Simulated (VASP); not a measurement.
# Electron bands of PbSe

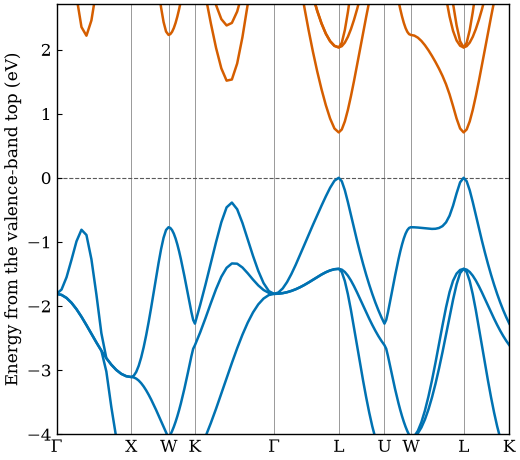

Clausthalite (PbSe) (space group Fm3̄m, No. 225), with a = 6.202 Å. The bands below were taken from an r²SCAN calculation by VASP (7 × 7 × 7 k-points). Zero is the top of the valence band.

Both band edges lie at L on this path. The gap is 0.71 eV and direct on this path, to within 0.01 eV. The run leaves out spin–orbit coupling, which for Pb splits and shifts bands noticeably.

Measured cost: 3.1 min on 2 MPI ranks of Intel Xeon Platinum 8259CL at 2.50GHz (Skylake/Cascade Lake), shared host (VASP, SCF and bands, r2SCAN, PbSe, 2 atoms, k-mesh 7×7×7, cutoff 400 eV).
